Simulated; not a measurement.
# Counting the atoms in a cell of CsHgF₃

CsHgF₃ (space group Pm3̄m, No. 221); a = 4.571 Å. Cell and atoms were relaxed with PBEsol.

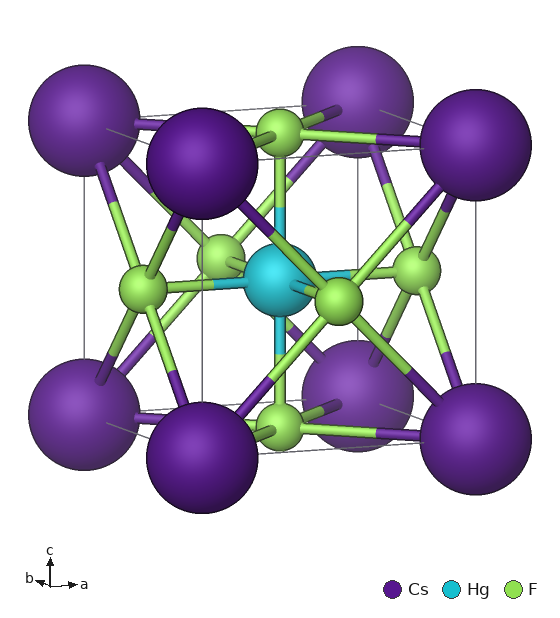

The picture shows more atoms than one cell owns: a corner is shared by eight cells, an edge by four and a face by two. That gives:

| element | place | drawn | share of each | atoms |
| --- | --- | --- | --- | --- |
| Cs | at a corner | 8 | 1/8 | 1 |
| Hg | inside | 1 | 1 | 1 |
| F | on a face | 6 | 1/2 | 3 |

So the cell holds 1 Cs, 1 Hg and 3 F, which is one formula unit of CsHgF₃.

Its volume is 95.54 Å³ and the atoms in it weigh 390.49 u, so the density is 390.49 × 1.6605 / 95.54 = 6.79 g/cm³.

The run says nothing on whether this crystal structure is the stable one.

Cost of the run (cell relaxation, PBEsol, CsHgF3, 5 atoms, k-mesh 6×6×6, cutoff 420 eV): 4.3 s of wall time on 4 threads of Arm Neoverse V2, shared host.
